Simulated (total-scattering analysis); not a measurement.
# Zinc-blende CdS from 100 to 2170 K: peaks of G(r) and thermal motion

512 atoms of zinc-blende CdS were heated step by step at zero pressure. The method: classical molecular dynamics, Stillinger-Weber II-VI potential (Zhou et al., Phys. Rev. B 88, 085309 (2013)). On the left stands the X-ray G(r) at three temperatures, each an average over 5.2 ps, on the right the mean square displacement along one direction.

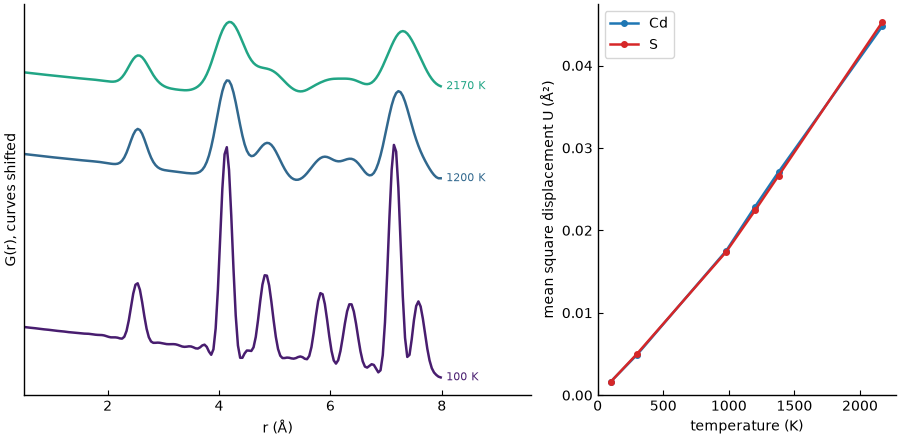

The peaks of G(r) are the distances between atoms; small ripples between them can come from the limited range of Q. Heating makes them wider and lower, since every atom swings further: U of Cd grows from 0.0049 Å² at 300 K to 0.045 Å² at 2170 K. Over that range T rises 7.2-fold and U between 9.0-fold (S) and 9.1-fold (Cd), more than in proportion, since the vibrations aren't quite harmonic. The motion is classical, so U goes to zero with the temperature; real atoms keep their zero-point motion. None of the runs shown melted in its few picoseconds. A small perfect crystal without a surface can be heated well beyond its melting point before it melts.

Unless a measurement is named, the values are calculated.

Measured cost: 25 s on 1 thread of Arm Neoverse V2, shared host (LAMMPS, dynamics of 29010 steps in all, CdS, 512 atoms).
